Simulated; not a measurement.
**Ti (hcp): from the first guess to the electronic structure, part 1 of 2**

Aim: bring Ti (hcp) to zero pressure, then compute its bands, density of states and charges. The run doesn't test whether this is the element's stable form.

Computed with an electronic-structure code (DFT PBEsol, scalar-relativistic, plane waves, PAW, unless a step's input says otherwise).

**The experiment to reproduce.**

From “Impact of oxygen ordering on titanium lattice parameters”, 2024, arxiv:2402.07147, for a bulk crystal of Ti at 298 K: lattice constant a 2.9536 ± 0.0001 Å; lattice constant c 4.685 ± 0.0001 Å.

The runs below are set against these values where they give the same quantity.

### 1 The system as given

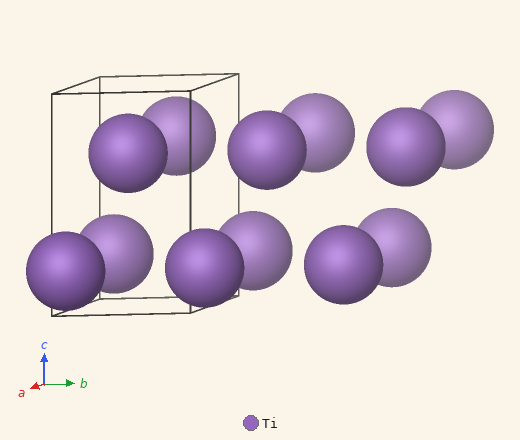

The starting structure, seen slightly off an axis (titanium purple). 2×3×1 cells are drawn.

Structure file:

```cif
data_structure
_symmetry_space_group_name_H-M 'P6_3/mmc'
_symmetry_Int_Tables_number 194
_cell_length_a 2.9500
_cell_length_b 2.9500
_cell_length_c 4.6846
_cell_angle_alpha 90.000
_cell_angle_beta 90.000
_cell_angle_gamma 120.000
_cell_volume 35.31
loop_
_atom_site_label
_atom_site_type_symbol
_atom_site_symmetry_multiplicity
_atom_site_Wyckoff_symbol
_atom_site_fract_x
_atom_site_fract_y
_atom_site_fract_z
_atom_site_occupancy
Ti1 Ti 2 d 0.33333 0.66667 0.75000 1
```

### 2 Relaxing cell and atoms

File input.yaml:

```yaml
crystal:
  lattice:
    - [2.95, 0.0, 0.0]
    - [-1.475, 2.5547749412, 0.0]
    - [0.0, 0.0, 4.6846]
  atoms:
    - { symbol: Ti, position: [0.3333333333, 0.6666666667, 0.75] }
    - { symbol: Ti, position: [0.6666666667, 0.3333333333, 0.25] }
basis:
  ecutwfc: 420
  ecutrho_ratio: 4
kpoints:
  mp_grid: { grid: [16, 16, 10] }
hamiltonian:
  xc: pbesol
scf:
  occupations: { method: gaussian, width: 0.05 }
output:
  forces: true
  stress: true
  eigenvalues: true
relax:
  f_tol: 0.01
  max_steps: 60
  cell: { stress_tol: 0.15 }
```

Output:

```text
Warning: RAYON_NUM_THREADS=4 ignored (pool sized by the plan → 4); use --threads N
Engine: dft, x86_64-unknown-linux-gnu
Pseudopotentials: kind: paw
Pseudopotential: Ti, paw, valence charge 12, recommended cutoff 420 eV (normal), Ti.paw
Functional definition: PBEsol
  exchange = pbesol_x
  correlation = pbesol_c
Crystal: 2 atoms, lattice volume = 35.306 Å³
Basis set: ecut = 420 eV, 687 PW (Γ), exchange–correlation on 40×40×64 points (8 copies of the dense FFT grid, shifted against one another)
Bands: 16, of which v1, the nominal top of the filled ones, is band 12 counted from 1 (11 counted from 0)
Symmetry: 24 space group operations
Space group: P63/mmc (ITA 194), of the structure as read, at distance tolerance 3.3e-5 Å
k-points: 180 of 2560
Non-local potential: Ti, projectors of the file, l = 0: 3, l = 1: 2, l = 2: 3, l = 3: 1
PAW form: soft (Blöchl's): semilocal exchange-correlation on the pseudo side does not see the compensation charge
PAW frozen core: Ti, regenerated for the run's functional, and the local potential with it (the file was generated under x = pbe(κ = 0.804, μ = 0.2195149727645171), c = pbe(β = 0.06672455060314922))
PAW one-centre angular grid: Ti, 590 points (default); XC on 64 Gauss nodes
Initial density: superposition of atomic densities (neutral atoms: chi_scale 0, normalization atom), corrected by the library's trained network
Initial wavefunctions: pseudopotential atomic-orbital guess
Functional: x = pbesol(κ = 0.804, μ = 0.12345679012345678), c = pbesol(β = 0.046)
SCF iter   1: F=—  HF=-4947.764561 eV  |F-HF|=—  |Δ(HF+E_count)|=         —  Δρ=8.38e-3  dr2=1.88e-2  ethr=1.77e-3  ⟨swp⟩=4.1  Hψ=11733  notcnv=0
preconditioner: auto → none  [metal: Δε(μ)=0.011 eV  Ē_g=2.825 eV  σ=0.050 eV  W_gap=0.12  n_scr=8 (ndim 8)  ℏωp=17.7 eV  f_vac=0.000  D(μ)=2.34/eV (n_scr^D=22)  sad-step TF]
SCF iter   2: F=—  HF=-4947.759220 eV  |F-HF|=—  |Δ(HF+E_count)|=   5.34e-3  Δρ=3.76e-3  dr2=3.98e-3  ethr=7.85e-5  ⟨swp⟩=2.1  Hψ=5137  notcnv=0  defer=19
SCF iter   3: F=—  HF=-4947.758153 eV  |F-HF|=—  |Δ(HF+E_count)|=   1.07e-3  Δρ=3.22e-4  dr2=1.06e-5  ethr=1.66e-5  ⟨swp⟩=3.0  Hψ=5631  notcnv=0  defer=19
SCF iter   4: F=—  HF=-4947.758149 eV  |F-HF|=—  |Δ(HF+E_count)|=   3.95e-6  Δρ=4.55e-5  dr2=2.53e-7  ethr=4.42e-8  ⟨swp⟩=2.0  Hψ=4757  notcnv=0  defer=19
iter 5 did not close the SCF: its close was put off for the readings that it lacked (scf_convergence_deferred on its scf_iter line)
SCF iter   5: F=-4947.758149 eV  HF=-4947.758149 eV  |F-HF|=4.51e-8  |Δ(HF+E_count)|=   1.95e-7  Δρ=1.42e-5  dr2=5.74e-8  ethr=1.05e-9  ⟨swp⟩=2.0  Hψ=5020  notcnv=0  defer=19
SCF iter   6: F=-4947.758149 eV  HF=-4947.758149 eV  |F-HF|=5.05e-10  |Δ(HF+E_count)|=   1.84e-8  Δρ=1.64e-6  dr2=6.58e-10  ethr=2.39e-10  ⟨swp⟩=1.5  Hψ=8941  notcnv=0
SCF 1 converged in 6 iterations: F = -4947.758149 eV  dr2 = 6.58e-10
relax step   1: F+E_penalty+E_count = -4947.75814942 eV  Δ(F+E_penalty+E_count) = +0.000e0 eV  max|allowed force component| = 1.203e-16 eV/Å  Δτ_max = 0.0000 Å  P = -5.886 GPa  Ω = 35.306 Å³  (6 SCF iters, dr2 threshold 1.00e-7 eV, accepted)
Crystal: 2 atoms, lattice volume = 31.198 Å³
Basis set: ecut = 420 eV, 615 PW (Γ), exchange–correlation on 40×40×64 points (8 copies of the dense FFT grid, shifted against one another)
Initial density: handed on by an earlier stage of this run
Initial wavefunctions: those handed on with the density
iter 1 solved again at ethr=2.47e-5 eV; its pass at ethr=3.10e-3 eV (dr2=5.93e-3 eV) is discarded
SCF iter   1: F=—  HF=-4947.732629 eV  |F-HF|=—  |Δ(HF+E_count)|=         —  Δρ=4.55e-3  dr2=6.13e-3  ethr=2.47e-5  ⟨swp⟩=1.0  Hψ=19605  notcnv=0
preconditioner: auto → none  [metal: Δε(μ)=0.021 eV  Ē_g=3.119 eV  σ=0.050 eV  W_gap=0.23  n_scr=8 (ndim 8)  ℏωp=18.8 eV  f_vac=0.000  D(μ)=1.51/eV (n_scr^D=22)]
SCF iter   2: F=—  HF=-4947.732391 eV  |F-HF|=—  |Δ(HF+E_count)|=   2.38e-4  Δρ=1.56e-3  dr2=3.14e-4  ethr=2.47e-5  ⟨swp⟩=2.2  Hψ=4562  notcnv=0
SCF iter   3: F=—  HF=-4947.732932 eV  |F-HF|=—  |Δ(HF+E_count)|=   5.41e-4  Δρ=4.48e-4  dr2=2.34e-5  ethr=1.31e-6  ⟨swp⟩=2.1  Hψ=4223  notcnv=0
SCF iter   4: F=—  HF=-4947.732988 eV  |F-HF|=—  |Δ(HF+E_count)|=   5.60e-5  Δρ=4.75e-5  dr2=5.97e-7  ethr=9.77e-8  ⟨swp⟩=2.8  Hψ=4553  notcnv=0
iter 5 did not close the SCF: its close was put off for the readings that it lacked (scf_convergence_deferred on its scf_iter line)
SCF iter   5: F=-4947.732988 eV  HF=-4947.732988 eV  |F-HF|=6.82e-9  |Δ(HF+E_count)|=   5.29e-8  Δρ=6.90e-6  dr2=8.90e-9  ethr=2.49e-9  ⟨swp⟩=2.0  Hψ=3539  notcnv=0
SCF iter   6: F=-4947.732988 eV  HF=-4947.732988 eV  |F-HF|=1.64e-11  |Δ(HF+E_count)|=   3.63e-9  Δρ=5.44e-7  dr2=2.32e-11  ethr=3.71e-11  ⟨swp⟩=1.3  Hψ=8721  notcnv=0
SCF 2 converged in 6 iterations: F = -4947.732988 eV  dr2 = 2.32e-11
relax step   2: F+E_penalty+E_count = -4947.73298816 eV  Δ(F+E_penalty+E_count) = +2.516e-2 eV  max|allowed force component| = 4.441e-16 eV/Å  Δτ_max = 0.0000 Å  P = +9.270 GPa  Ω = 31.198 Å³  energy of the carried Pulay correction = +2.487e-4 eV  (6 SCF iters, dr2 threshold 2.00e-7 eV, rejected (line search))
Crystal: 2 atoms, lattice volume = 33.591 Å³
Basis set: ecut = 420 eV, 639 PW (Γ), exchange–correlation on 40×40×64 points (8 copies of the dense FFT grid, shifted against one another)
iter 1 solved again at ethr=9.12e-6 eV; its pass at ethr=3.10e-3 eV (dr2=2.19e-3 eV) is discarded
SCF iter   1: F=—  HF=-4947.793755 eV  |F-HF|=—  |Δ(HF+E_count)|=         —  Δρ=2.62e-3  dr2=2.27e-3  ethr=9.12e-6  ⟨swp⟩=1.0  Hψ=19337  notcnv=0
preconditioner: auto → none  [metal: Δε(μ)=0.016 eV  Ē_g=2.896 eV  σ=0.050 eV  W_gap=0.18  n_scr=8 (ndim 8)  ℏωp=18.1 eV  f_vac=0.000  D(μ)=2.12/eV (n_scr^D=22)]
SCF iter   2: F=—  HF=-4947.793774 eV  |F-HF|=—  |Δ(HF+E_count)|=   1.84e-5  Δρ=9.50e-4  dr2=1.26e-4  ethr=9.12e-6  ⟨swp⟩=2.1  Hψ=3651  notcnv=0
SCF iter   3: F=—  HF=-4947.793993 eV  |F-HF|=—  |Δ(HF+E_count)|=   2.19e-4  Δρ=2.61e-4  dr2=9.17e-6  ethr=5.25e-7  ⟨swp⟩=2.2  Hψ=3791  notcnv=0
SCF iter   4: F=—  HF=-4947.793996 eV  |F-HF|=—  |Δ(HF+E_count)|=   2.96e-6  Δρ=3.03e-5  dr2=2.70e-7  ethr=3.82e-8  ⟨swp⟩=2.3  Hψ=3891  notcnv=0
SCF iter   5: F=—  HF=-4947.793995 eV  |F-HF|=—  |Δ(HF+E_count)|=   4.30e-7  Δρ=4.59e-6  dr2=4.30e-9  ethr=1.12e-9  ⟨swp⟩=2.0  Hψ=3481  notcnv=0
SCF iter   6: F=-4947.793995 eV  HF=-4947.793995 eV  |F-HF|=9.09e-12  |Δ(HF+E_count)|=   1.79e-9  Δρ=3.49e-7  dr2=1.08e-11  ethr=1.00e-12  ⟨swp⟩=4.1  Hψ=10115  notcnv=0
SCF 3 converged in 6 iterations: F = -4947.793995 eV  dr2 = 1.08e-11
relax step   3: F+E_penalty+E_count = -4947.79399511 eV  Δ(F+E_penalty+E_count) = -3.585e-2 eV  max|allowed force component| = 3.886e-16 eV/Å  Δτ_max = 0.0000 Å  P = -0.553 GPa  Ω = 33.591 Å³  energy of the carried Pulay correction = +1.004e-4 eV  (6 SCF iters, accepted)
Crystal: 2 atoms, lattice volume = 33.422 Å³
Basis set: ecut = 420 eV, 627 PW (Γ), exchange–correlation on 40×40×64 points (8 copies of the dense FFT grid, shifted against one another)
iter 1 solved again at ethr=3.69e-8 eV; its pass at ethr=3.10e-3 eV (dr2=8.86e-6 eV) is discarded
SCF iter   1: F=—  HF=-4947.794331 eV  |F-HF|=—  |Δ(HF+E_count)|=         —  Δρ=2.01e-4  dr2=1.34e-5  ethr=3.69e-8  ⟨swp⟩=2.0  Hψ=19180  notcnv=0
preconditioner: auto → none  [metal: Δε(μ)=0.008 eV  Ē_g=2.924 eV  σ=0.050 eV  W_gap=0.09  n_scr=8 (ndim 8)  ℏωp=18.2 eV  f_vac=0.000  D(μ)=2.13/eV (n_scr^D=22)]
SCF iter   2: F=—  HF=-4947.794302 eV  |F-HF|=—  |Δ(HF+E_count)|=   2.94e-5  Δρ=6.78e-5  dr2=6.66e-7  ethr=3.69e-8  ⟨swp⟩=3.0  Hψ=5108  notcnv=0
iter 3 did not close the SCF: its close was put off for the readings that it lacked (scf_convergence_deferred on its scf_iter line)
SCF iter   3: F=-4947.794303 eV  HF=-4947.794303 eV  |F-HF|=1.46e-7  |Δ(HF+E_count)|=   8.07e-7  Δρ=1.98e-5  dr2=5.54e-8  ethr=2.78e-9  ⟨swp⟩=2.1  Hψ=3647  notcnv=0
iter 4 did not close the SCF: its close was put off for the readings that it lacked (scf_convergence_deferred on its scf_iter line)
SCF iter   4: F=-4947.794303 eV  HF=-4947.794303 eV  |F-HF|=1.60e-10  |Δ(HF+E_count)|=   1.58e-7  Δρ=2.40e-6  dr2=1.72e-9  ethr=2.31e-10  ⟨swp⟩=2.1  Hψ=3628  notcnv=0
iter 5 did not close the SCF: its close was put off for the readings that it lacked (scf_convergence_deferred on its scf_iter line)
SCF iter   5: F=-4947.794303 eV  HF=-4947.794303 eV  |F-HF|=1.55e-11  |Δ(HF+E_count)|=  1.55e-10  Δρ=3.36e-7  dr2=2.15e-11  ethr=7.18e-12  ⟨swp⟩=2.0  Hψ=3499  notcnv=0
SCF iter   6: F=-4947.794303 eV  HF=-4947.794303 eV  |F-HF|=9.09e-13  |Δ(HF+E_count)|=  8.19e-12  Δρ=2.39e-8  dr2=3.92e-14  ethr=1.00e-12  ⟨swp⟩=1.0  Hψ=6568  notcnv=0
SCF 4 converged in 6 iterations: F = -4947.794303 eV  dr2 = 3.92e-14
relax step   4: F+E_penalty+E_count = -4947.79430287 eV  Δ(F+E_penalty+E_count) = -3.078e-4 eV  max|allowed force component| = 3.146e-16 eV/Å  Δτ_max = 0.0000 Å  P = +0.043 GPa  Ω = 33.422 Å³  energy of the carried Pulay correction = +1.105e-4 eV  (6 SCF iters, dr2 threshold 2.00e-7 eV, accepted)
Initial wavefunctions: pseudopotential atomic-orbital guess (no wavefunctions were taken with the density)
iter 1 solved again at ethr=1.14e-9 eV; its pass at ethr=3.10e-3 eV (dr2=2.73e-7 eV) is discarded
SCF iter   1: F=—  HF=-4947.794218 eV  |F-HF|=—  |Δ(HF+E_count)|=         —  Δρ=3.47e-5  dr2=5.31e-8  ethr=1.14e-9  ⟨swp⟩=3.0  Hψ=20418  notcnv=0
preconditioner: auto → none  [metal: Δε(μ)=0.009 eV  Ē_g=2.922 eV  σ=0.050 eV  W_gap=0.10  n_scr=8 (ndim 8)  ℏωp=18.2 eV  f_vac=0.000  D(μ)=2.13/eV (n_scr^D=22)]
SCF iter   2: F=—  HF=-4947.794190 eV  |F-HF|=—  |Δ(HF+E_count)|=   2.80e-5  Δρ=1.69e-5  dr2=1.20e-8  ethr=2.21e-10  ⟨swp⟩=2.1  Hψ=4862  notcnv=0
SCF iter   3: F=—  HF=-4947.794190 eV  |F-HF|=—  |Δ(HF+E_count)|=   8.00e-9  Δρ=2.29e-6  dr2=8.06e-10  ethr=5.01e-11  ⟨swp⟩=2.1  Hψ=3702  notcnv=0
iter 4 did not close the SCF: its close was put off for the readings that it lacked (scf_convergence_deferred on its scf_iter line)
SCF iter   4: F=-4947.794190 eV  HF=-4947.794190 eV  |F-HF|=1.27e-11  |Δ(HF+E_count)|=  1.82e-12  Δρ=5.30e-7  dr2=2.76e-11  ethr=3.36e-12  ⟨swp⟩=2.9  Hψ=4990  notcnv=0
iter 5 did not close the SCF: its close was put off for the readings that it lacked (scf_convergence_deferred on its scf_iter line)
SCF iter   5: F=-4947.794190 eV  HF=-4947.794190 eV  |F-HF|=9.09e-13  |Δ(HF+E_count)|=  1.36e-11  Δρ=2.90e-8  dr2=1.88e-13  ethr=1.00e-12  ⟨swp⟩=1.0  Hψ=2880  notcnv=0
SCF iter   6: F=-4947.794190 eV  HF=-4947.794190 eV  |F-HF|=9.09e-13  |Δ(HF+E_count)|=  1.82e-12  Δρ=6.92e-9  dr2=4.23e-15  ethr=1.00e-12  ⟨swp⟩=1.0  Hψ=6480  notcnv=0
SCF 5 converged in 6 iterations: F = -4947.794190 eV  dr2 = 4.23e-15
relax step   5: F+E_penalty+E_count = -4947.79419016 eV  Δ(F+E_penalty+E_count) = +1.127e-4 eV  max|allowed force component| = 4.163e-16 eV/Å  Δτ_max = 0.0000 Å  P = +0.047 GPa  Ω = 33.422 Å³  stress off target by 7.38e-2 GPa  SCF on the basis re-selected at this cell (its energy is not comparable with the rows above)  (6 SCF iters)
basis re-selected at this cell: Δ(F+E_penalty+E_count) = +1.127e-4 eV, ΔP = +0.004 GPa vs the last step (what re-selecting the basis moved, of the pressure what is left beyond the Pulay correction that the steps carried, after the strain that the cell walked since its last selection, with what the two solves' SCF thresholds leave and, on support functions, any second-order correction that the steps lacked; it is no measure of the basis error at this ecutwfc). This SCF's stress stands 7.38e-2 GPa from its target on what of the cell is left free (relax.cell.stress_tol is 1.50e-1 GPa) and its largest allowed force component is 4.16e-16 eV/Å (relax.f_tol is 1.00e-2 eV/Å): within both
SCF converged after 6 iterations
Free energy (F): -4947.794190 eV
Harris-Foulkes:  -4947.794190 eV  (|F-HF|=9.09e-13)
Internal energy: -4947.791533 eV  (E = F + TS)
E sigma→0 (E₀):  -4947.792862 eV
Entropy (-TS):   -0.002657 eV (-1.328 meV/atom)
Fermi energy:    13.882702 eV
--- Per-component energies (eV) ---
  E_band       = -299.791263
  E_kinetic    = 546.162770
  E_local      = -1583.989224  (includes V_loc(G=0)·N_el)
  E_nonlocal   = 18.782187
  E_hartree    = 652.090422
  E_xc         = -193.897377
  E_vxc        = -243.670716  (∫ρ·V_xc dr)
  E_paw        = -2045.124173  (= ΣΔE_a)
  E_vpaw       = -341.257336  (= ΣTr[D̂ρ^β])
  E_aug_tail   = 0.000211  (compensation charges beyond the density's cutoff)
  E_ewald      = -2342.095118
  E_core_change = 0.278769  (= ΣΔE_core)
  E_smearing   = -0.002657  (= −TS)
  E_closure    = 0.000000  (closes the sum)
  Σ components = -4947.794190   (vs F -4947.794190, Δ=0.00e0)
--- Forces (eV/Å), atoms counted from 1 ---
  atom   1  Ti     0.00000000    -0.00000000    -0.00000000
  atom   2  Ti    -0.00000000     0.00000000     0.00000000
  max |Σ_I F_I| component: 3.70e-17 eV/Å
--- Stress (GPa, compression-positive) ---
        0.073816      -0.000000      -0.000000
       -0.000000       0.073816       0.000000
       -0.000000       0.000000      -0.007478
  P = ⅓ Tr σ = 0.0467 GPa (0.467 kbar)
--- Band table (eV; the first three rows and the last of 180) ---
  k-point 0: bands = ["-42.6464", "-42.4811", "-19.4095", "-18.6704", "-18.6704", "-18.5893", "-18.5544", "-18.5544", "7.5963", "11.0855", "14.6684", "14.6684", "14.7585", "14.8038", "15.2027", "15.2027"]
  k-point 1: bands = ["-42.6424", "-42.4852", "-19.3903", "-18.6676", "-18.6676", "-18.6104", "-18.5572", "-18.5572", "7.6843", "11.0502", "14.6007", "14.6222", "14.6222", "14.7538", "15.1522", "15.1522"]
  k-point 2: bands = ["-42.6308", "-42.4971", "-19.3343", "-18.6710", "-18.6594", "-18.6594", "-18.5655", "-18.5655", "7.9430", "10.9136", "14.2535", "14.5394", "14.5394", "14.6119", "15.0211", "15.0211"]
  k-point 179: bands = ["-42.4677", "-42.4677", "-19.1990", "-19.1990", "-18.9745", "-18.9745", "-18.6994", "-18.6994", "12.3975", "12.3975", "12.9007", "12.9007", "13.6709", "13.6709", "15.6157", "15.6157"]
--- Relaxed structure (4 steps of the walk, 3 accepted, 1 SCFs on fresh bases) ---
  F+E_penalty+E_count = -4947.79419016 eV   max|allowed force component| = 4.163e-16 eV/Å   (the final SCF, on the basis selected at the relaxed cell)
  cell:  # Å, volume = 33.4220 Å³
    - [2.9000745210978462, 0.0, 0.0]
    - [-1.4500372605489231, 2.5115382081387247, 0.0]
    - [0.0, 0.0, 4.588634388219398]
  atoms:
    - { symbol: Ti, position: [0.33333333333333337, 0.6666666666666667, 0.75] }
    - { symbol: Ti, position: [0.6666666666666666, 0.33333333333333337, 0.25] }
```

It took 4 s on 4 threads of an x86-64 CPU, shared host; peak memory 0.5 GiB.

Relaxation path:

```csv
step,energy from step 1 (meV/atom),largest force component (eV/Å),pressure (GPa),volume (Å³/atom)
1,0.0,0.000,-5.89,17.653
2,12.6,0.000,9.27,15.599
3,-17.9,0.000,-0.55,16.795
4,-18.1,0.000,0.04,16.711
5,-18.0,0.000,0.05,16.711
```

Step 1 is the start. Step 2 was tried and not accepted. Step 5 repeats the geometry before it on a plane-wave basis chosen anew for the final cell, which shifts the energy by +0.1 meV/atom.

Result: volume 16.711 Å³/atom, pressure 0.05 GPa, metallic.

(Continued in part 2 of 2.)
